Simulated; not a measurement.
# The substitutional impurity Si_Sn in SnO2 (P4_2/mnm) at charge −1, part 2 of 2

How does the lattice of SnO2 (P4_2/mnm) respond to Si_Sn at charge −1, and which states lie at the filling edge? The model is a cell of 72 host atoms with 1 Sn taken out and 1 Si put in.

Plane-wave PAW DFT, r2SCAN; relaxation and single points of a defect supercell at fixed charge in a uniform background.

So far: The structure; Relaxation, r2SCAN.

## 2. Relaxation, r2SCAN (continued)

Level of this step: plane-wave PAW DFT, r2SCAN; relaxation of all atoms of a defect supercell at fixed charge in a uniform background; PAW set soft_1.

Step by step:

```tsv
step	energy less that of the first step (eV)	largest force component (eV/Å)
1	0.0000	2.6471
2	-2.6491	1.3035
3	-3.3747	0.3138
4	-3.4024	0.1365
5	-3.4072	0.0321
6	-3.4075	0.0052
```

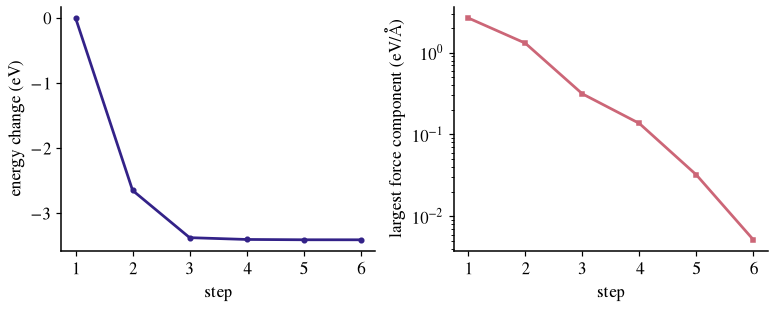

Energy and largest force along the relaxation.

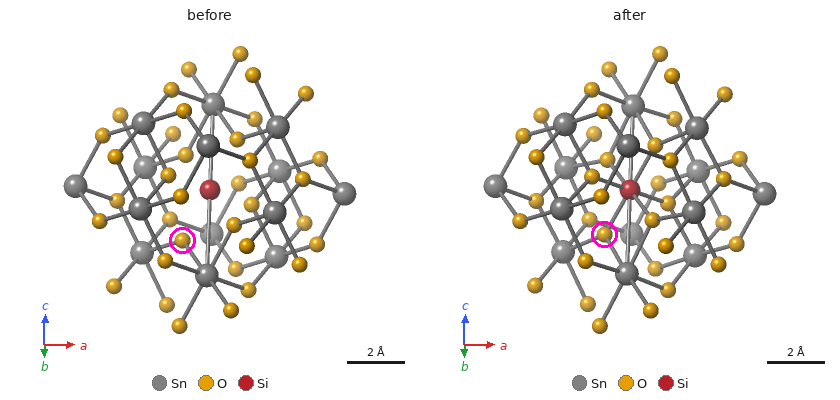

Before and after: the atoms that start within 5 Å of the centre. O28, which moves most, is ringed if it is among them.

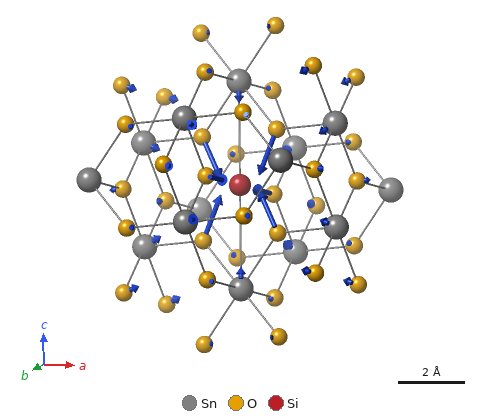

Displacements in the relaxation from the typed sites near the centre, exaggerated, the mean shift taken out; the longest in the cell stands for 0.22 Å.

The atoms that moved most (Å, from the sites as typed, ahead of the random displacement, the mean shift of all atoms taken out):

```tsv
atom	dx	dy	dz	length
O28	0.066	-0.067	0.203	0.224
O51	-0.066	0.067	-0.203	0.224
O45	-0.067	0.066	0.203	0.223
O34	0.067	-0.066	-0.202	0.223
O71	-0.129	-0.129	-0.001	0.183
O18	0.129	0.129	0.001	0.183
Sn13	0.053	0.053	-0.023	0.079
Sn61	-0.053	-0.053	0.023	0.079
```

The largest force component ends at 0.0052 eV/Å, within the tolerance of 0.02 eV/Å. The energy fell by 3.41 eV, counted from the randomly displaced start.

Neighbours of Si68 at the end:

```tsv
atom	distance (Å)
O51	1.849
O28	1.849
O45	1.850
O34	1.850
O18	1.876
O71	1.876
Sn62	3.138
Sn56	3.138
```

## 3. Levels and charges at this geometry

The relaxed structure is kept and the sampling changed to a 2×2×2 shifted mesh. This run also reports how far each state near the gap is spread, and the spin density at the nuclei.

The sampling is now a 2×2×2 shifted mesh.

qm1_M1.point/input.yaml reads:

```yaml
crystal:
  checkpoint: "../qm1_M1.relax.run"
  host: checkpoint
total_charge: -1
basis:
  ecutwfc: 500
  xc_grid: 2
hamiltonian:
  xc: r2scan
  pseudopotentials: { kind: paw, paw: { folder: soft_1 } }
kpoints:
  mp_grid: { grid: [2, 2, 2], shift: [0.5, 0.5, 0.5] }
magnetization:
  spin_polarized: true
  initial_magnetization: 1
  spin_locking: { lock_magnetization: hard }
scf:
  occupations: { method: fermi_dirac, width: 0.01 }
  max_iter: 100
output:
  forces: true
  eigenvalues: true
  charged_corrections:
    epsilon: [4.6, 4.6, 4.91]
    static_epsilon: [13.48, 13.48, 10.42]
    defect_position: [0.5, 0.5, 0.666667]
  eigenstates: { localisation: true }
  populations: true
  efg: {}
  band_densities: [{ bands: [v1, v1] }, { bands: [c1, c1] }]
  write_density: true
  write_potential: true
  volumetric_format: npy
checkpoint:
  read: "../qm1_M1.relax.run"
  write: "../qm1_M1.point.run"
  compress: false
  write_wavefunctions: false
  write_every: 100000
```

Started as:

```bash
> dft run input.yaml --threads 4 --pin off --max-ram 15073MiB --backend cpu --events-out ev --progress --plain --runs-dir out
```

Numbers of over 12 decimals in the logs are rounded to 6 here.

Output:

```text
[...]
crystal.checkpoint: the structure is that of <dir>, a `relax` run, at its step 6: its result, under r2scan at a charge of -1 e; 72 atoms read, 0 with a starting moment; crystal.structure_sha256 for this input is
Sn: output.efg is read without spin–orbit coupling, which moves field gradients at and beside such atoms by some per cent and up to a factor of two; PAW files take it under magnetization.noncollinear and magnetization.spin_orbit
[...]
Crystal: 72 atoms, lattice volume = 869.415 Å³
Basis set: ecut = 500 eV, 22119 PW (Γ), exchange–correlation on 144×144×144 points (8 copies of the dense FFT grid, shifted against one another)
Bands: 380, of which v1, the nominal top of the filled ones, is band 308 counted from 1 (307 counted from 0)
Symmetry: 1 space group operations
[...]
k-points: 4 of 8 (time reversal used)
[...]
Stability of the state it starts from, as read at its close in the collinear treatment: not read, because the mixer in use, unlike msr1, does not test its closes by its own steps (another_mixer); its run was given moments
Starting moments: Σ|m| = 1 μB on 72 of 72 sites; this step starts from the density that it was given
[...]
SCF iter   8: F=-166821.246948 eV  HF=-166821.246948 eV  |F-HF|=3.05e-8  |Δ(HF+E_count)|=   1.13e-8  Δρ=1.11e-6 (↑1.03e-6 ↓1.11e-6)  dr2=1.89e-8  dr2_τ=3.07e-10  dr2_m=1.40e-10  M=1.000 μB ∫|m|=1.055 μB  ethr=9.53e-12  ⟨swp⟩=7.5  Hψ=15536  notcnv=0
SCF 1 converged in 8 iterations: F = -166821.246948 eV  dr2 = 1.89e-8
[...]
this state was not tested for a lower state beside it, because the mixer in use, unlike msr1, does not test its closes by its own steps (another_mixer; see scf.mixing.algorithm and scf.lower_state_search)
SCF converged after 8 iterations
Magnetization: 1.0000 μB (308.0000 up, 307.0000 down)
Absolute magnetization: 1.0373 μB (∫|ρ↑−ρ↓|, with the PAW one-centre terms)
[...]
Per-site moments (μB) at R_I (Å): [(0.00835369, 0.849797), (0.0085988, 0.853833), (0.00866602, 0.849827), [... 69 left out ...]
Free energy (F): -166821.246948 eV
[...]
Internal energy: -166821.246948 eV  (E = F + TS)
E sigma→0 (E₀):  -166821.246948 eV
Fermi energy:    11.495025 (↑ 12.200182, ↓ 10.132656) eV
[...]
--- Forces (eV/Å), atoms counted from 1 ---
  atom   1  Sn    -0.00136495    -0.00072241     0.00217763
  atom   2  Sn     0.00011013    -0.00053301     0.00044665
  [... 15 atoms left out ...]
  atom  18  O     -0.00704292    -0.00628569    -0.00841362
  [... 9 atoms left out ...]
  atom  28  O     -0.00037522     0.00675223     0.00999335
  [... 5 atoms left out ...]
  atom  34  O     -0.00747178     0.00010766    -0.01318949
  atom  35  O      0.01136842     0.00369976     0.01670536
  [... 9 atoms left out ...]
  atom  45  O      0.00680670     0.00078945     0.01110102
  [... 5 atoms left out ...]
  atom  51  O      0.00064239    -0.00621137    -0.01040001
  [... 4 atoms left out ...]
  atom  56  Sn     0.00174305     0.00131552     0.00162049
  [... 5 atoms left out ...]
  atom  62  Sn    -0.00218949    -0.00043467    -0.00091304
  [... 5 atoms left out ...]
  atom  68  Si     0.00028304     0.00064374     0.00037250
  [... 2 atoms left out ...]
  atom  71  O      0.00615378     0.00626206     0.00798998
  [... 1 atom left out ...]
  max |Σ_I F_I| component: 1.64e-3 eV/Å
--- PAW observables at the nuclei: V_zz in 10²¹ V/m², potentials from the cell's mean, atoms counted from 1 ---
  [... 34 lines on atoms farther from the defect left out ...]
  atom  18  O  V_zz =   -11.473027   η = 0.3543   by run symmetry: allowed
            electrostatic potential = -626.891445 V   contact ρ = 2155.475778 e/Å³   contact ρ_s (e/Å³): all electrons +0.341220, valence +0.340164
  [... 18 lines on atoms farther from the defect left out ...]
  atom  28  O  V_zz =   -11.094588   η = 0.3361   by run symmetry: allowed
[...]
atom  34  O  V_zz =   -11.094612   η = 0.3355   by run symmetry: allowed
[...]
atom  35  O  V_zz =   -10.790933   η = 0.1329   by run symmetry: allowed
[...]
atom  45  O  V_zz =   -11.094737   η = 0.3359   by run symmetry: allowed
[...]
atom  51  O  V_zz =   -11.093603   η = 0.3360   by run symmetry: allowed
[...]
atom  56  Sn V_zz =   +10.882617   η = 0.1536   by run symmetry: allowed
[...]
atom  62  Sn V_zz =   +10.884768   η = 0.1542   by run symmetry: allowed
[...]
atom  68  Si V_zz =    -0.875505   η = 0.3934   by run symmetry: allowed
[...]
atom  71  O  V_zz =   -11.474026   η = 0.3541   by run symmetry: allowed
[...]
F Makov-Payne    = n/a  (the rows are of the electrons' constant alone; dft place-levels tells what screens the charge)
[...]
--- Band table (eV; the first three rows and the last of 8) ---
[...]
[... further k-points left out ...]
--- Löwdin populations: 72 sites ---
  site symbol       q [e]    m [muB]
     0     Sn     12.1771     0.0264
     1     Sn     12.1880     0.0269
  [... 15 atoms left out ...]
    17      O      6.8144     0.0087
  [... 9 atoms left out ...]
    27      O      6.8163     0.0086
  [... 5 atoms left out ...]
    33      O      6.8163     0.0086
    34      O      6.8658     0.0079
  [... 9 atoms left out ...]
    44      O      6.8163     0.0086
  [... 5 atoms left out ...]
    50      O      6.8163     0.0086
  [... 4 atoms left out ...]
    55     Sn     12.1923     0.0277
  [... 5 atoms left out ...]
    61     Sn     12.1924     0.0277
  [... 5 atoms left out ...]
    67     Si      2.4133     0.0117
  [... 2 atoms left out ...]
    70      O      6.8144     0.0087
  [... 1 atom left out ...]
  spilling = 0.005188 (of n_electrons = 615.000000)
--- Band densities, each state counted as filled ---
  window                                       electrons  max residual (eV)  cut levels
  bands: [v1, v1]                    1.000000 + 1.000000             1.9e-4           0
  bands: [c1, c1]                    1.000000 + 1.000000             1.9e-4           0
```

Run time: 6.1 min. Hardware: 4 threads of Arm Neoverse V2, shared host; peak memory 7.9 GiB; 24 min of CPU time.

Under r2SCAN at a 2×2×2 shifted mesh the largest force component on this structure is 0.02 eV/Å.

States next to the filling edge at the first k-point, on the run's own zero (eigenstates.tsv). The participation number counts the atoms that a state is spread over, of 72; bands count from 0.

```tsv
spin	band	energy (eV)	occupation	participation	largest share on	share
down	301	8.204	1.00	28.0	O34	0.07
down	302	8.207	1.00	23.5	O60	0.10
down	303	8.251	1.00	34.4	O54	0.05
down	304	8.277	1.00	31.7	O22	0.07
down	305	8.460	1.00	32.0	O71	0.08
down	306	8.745	1.00	12.5	O18	0.15
down	307	11.520	0.00	69.1	Sn14	0.02
down	308	12.974	0.00	41.6	Sn62	0.06
down	309	13.025	0.00	48.1	Sn20	0.04
down	310	13.279	0.00	63.8	Sn7	0.03
down	311	13.743	0.00	59.5	Sn1	0.03
up	302	8.188	1.00	23.6	O60	0.10
up	303	8.233	1.00	34.2	O54	0.05
up	304	8.259	1.00	31.8	O22	0.07
up	305	8.441	1.00	32.0	O71	0.08
up	306	8.727	1.00	12.4	O18	0.15
up	307	11.471	1.00	69.1	Sn14	0.02
up	308	12.925	0.00	41.5	Sn62	0.06
up	309	12.979	0.00	48.1	Sn20	0.04
up	310	13.233	0.00	63.9	Sn7	0.03
up	311	13.696	0.00	59.5	Sn1	0.03
up	312	13.993	0.00	42.1	Sn14	0.07
```

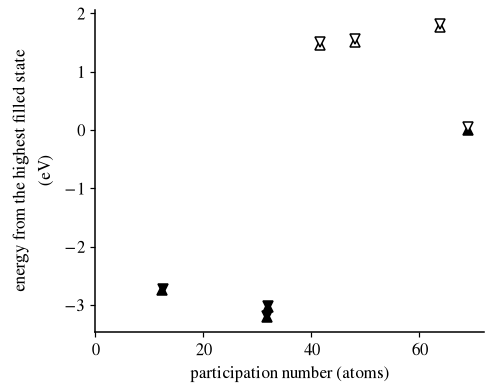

States next to the filling edge at the first k-point: energy against spread. Filled marks are occupied, open marks empty; triangles up and down are the spins.

Under r2SCAN at the first k-point of a 2×2×2 shifted mesh, the highest filled state is spin up, spread over 69 of 72 atoms, and the lowest empty one, 0.05 eV above it, is spin down, spread over 69 of 72 atoms.

Löwdin populations of the atoms near the centre, and their excess over far atoms of the same element, which can also hold differences between inequivalent host sites (the log counts sites from 0):

```tsv
atom	distance from the centre (Å)	electrons	excess
Si68	0.01	2.413	-
O28	1.84	6.816	-0.049
O34	1.85	6.816	-0.049
O45	1.85	6.816	-0.049
O51	1.86	6.816	-0.049
O71	1.88	6.814	-0.051
O18	1.88	6.814	-0.051
Sn62	3.13	12.192	0.013
```

The atoms' spheres hold 0.59 of the 1 μB, none over 0.01 μB.

Contact couplings A = (2/3) μ0 ge μB gN μN ρs / (2S h), for each element's most abundant magnetic isotope:

```tsv
atom	isotope	distance from the centre (Å)	contact spin density (e/Å³)	A (MHz)
Sn14	119Sn	6.72	6.36	-1578.9
Sn62	119Sn	3.13	5.96	-1480.7
Sn56	119Sn	3.14	5.96	-1480.0
Sn2	119Sn	7.44	5.81	-1443.7
Sn8	119Sn	7.44	5.81	-1443.6
Sn1	119Sn	5.87	5.76	-1429.6
Sn55	119Sn	5.87	5.75	-1429.4
Sn19	119Sn	5.84	5.69	-1413.9
Sn37	119Sn	5.85	5.69	-1413.6
Sn26	119Sn	5.72	5.51	-1369.8
```

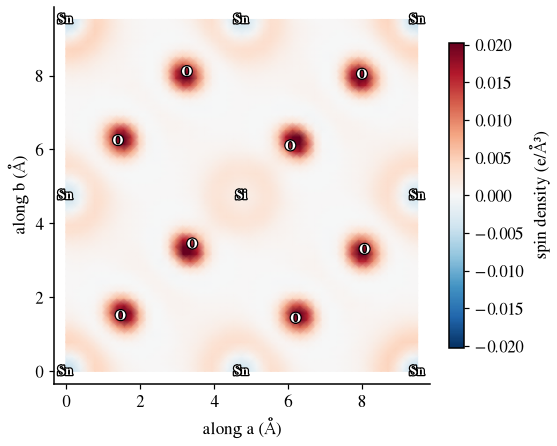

Spin density in the ab plane at fractional z = 0.667, through the centre, with atoms of Sn and O and Si within 0.45 Å of it.

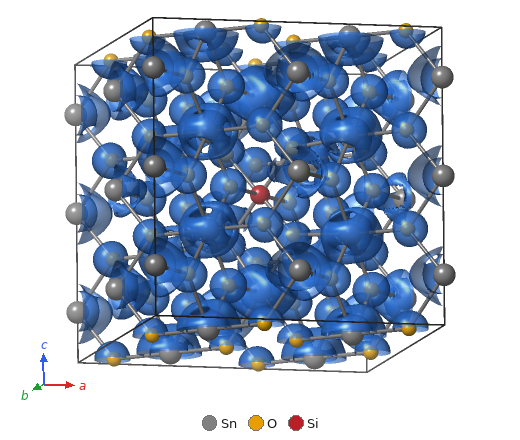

Surfaces of spin density = ±0.0031 e/Å³, which hold about 50 % of the integral of its size. The two colours are the two signs.

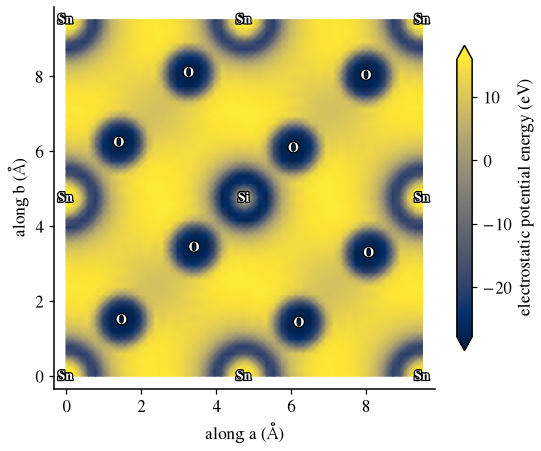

Electrostatic potential energy in the ab plane at fractional z = 0.667, through the centre, with atoms of Sn and O and Si within 0.45 Å of it. With pseudopotentials it is smooth inside the atoms' cores, unlike the true potential.

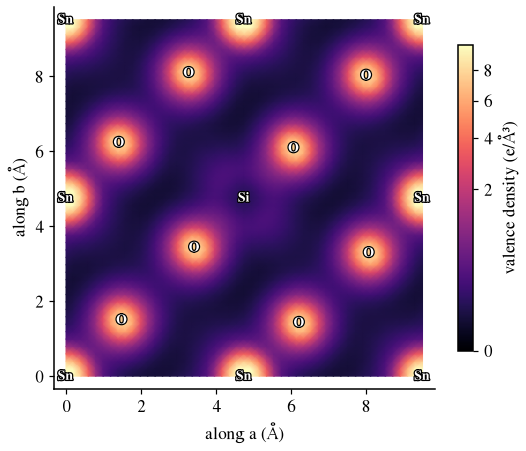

Valence density in the ab plane at fractional z = 0.667, through the centre, with atoms of Sn and O and Si within 0.45 Å of it. It is the smooth field of the valence electrons, not physical close to the nuclei. The colour scale is stretched toward low values.

From the caveats of place-levels on the r2SCAN run of this state at a 2×2×2 shifted mesh, each cut to its opening words:

- charge −1 (1 μB): it parts from the run at its places by a charge that spreads by about 4.5 Å along one vector (1.6 Å or more is wide), by its potential at epsilon [4.6, 4.6, [...]
- charge −1 (1 μB): a band-filling correction moves a carrier to the host's band edge, which changes its energy by -1.057 eV
- charge −1 (1 μB): its alignment with the host at atomic sites is doubtful: the mean over the far sites moves by -0.0762 eV from their farther parts to their nearer, more than [...]
- charge −1 (1 μB): its displacements don't fall off away from the defect: farther atoms stand 0.015 Å off the host's places
- charge −1 (1 μB): flagged: stability check not made

## 4. Outcome

| Property | Result |
| --- | --- |
| charge | −1 |
| total moment | 1.00 μB, locked in the input |
| energy gained in the first finished relaxation of this state as set up | 3.41 eV, from the randomly displaced start |
| largest displacement from the ideal sites | 0.22 Å |
| neighbours of Si68 | O 1.85, O 1.85, O 1.85, O 1.85, O 1.88, O 1.88 Å |
| move of Si68 off its site | 0.00 Å |
| highest filled state at the first k-point | spin up, spread over 69 of 72 atoms |
| lowest empty state at the first k-point | 0.05 eV above it, spin down, spread over 69 of 72 atoms |

**Reading.** At charge −1 the cell relaxes by 3.41 eV from its start (a figure that depends in part on that start) in its first finished relaxation; after the last one (r2SCAN) atoms stand up to 0.22 Å from the ideal sites; at the first k-point the highest filled state is spread over 69 of 72 atoms and the lowest empty one lies 0.05 eV above it. place-levels (r2SCAN) holds charge −1 at 1 μB, and puts (0/−1) at 1.81 eV (with band filling) above the valence top, with a gap of 1.80 eV. The energy fell by 3.408 eV from the randomly displaced start; against the sites as typed, O28 ends farthest off, by 0.22 Å, once the mean shift is taken out. Against a neutral run at the same places, place-levels reads the difference in charge as wide (4.45 Å where it is widest against the cell, wide from 1.65 Å); the carrier so read can be that of either run. Under r2SCAN at a 2×2×2 shifted mesh, the place-levels run that reads this state adds a band-filling term of -1.06 eV, which it does where it finds carriers beyond a band edge of the host. Under r2SCAN the spin or a carrier reads as spread out; as far as it is, those hyperfine couplings shrink as the cell grows and aren't those of a centre alone. Keep in mind: r2SCAN makes the gap too small and tends to spread out bound carriers; spin–orbit coupling, which can matter with heavy atoms, is left out.

[Logs are printed without paths, hosts, clocks, repeated set-up lines and the standing remarks that a program may print on its own settings, such as how far it seeks lower states.]

[Hosts, paths, dates, database ids (printed as entryN), source tags and the programs' standing remarks are cut or masked in the printed files.]

[A defect's name tells the site on which it was built; relaxed atoms can leave that site.]

[For some hosts the program warned that the k-mesh of the response run may be too coarse for force constants and the static dielectric constant; such warnings are not shown here.]
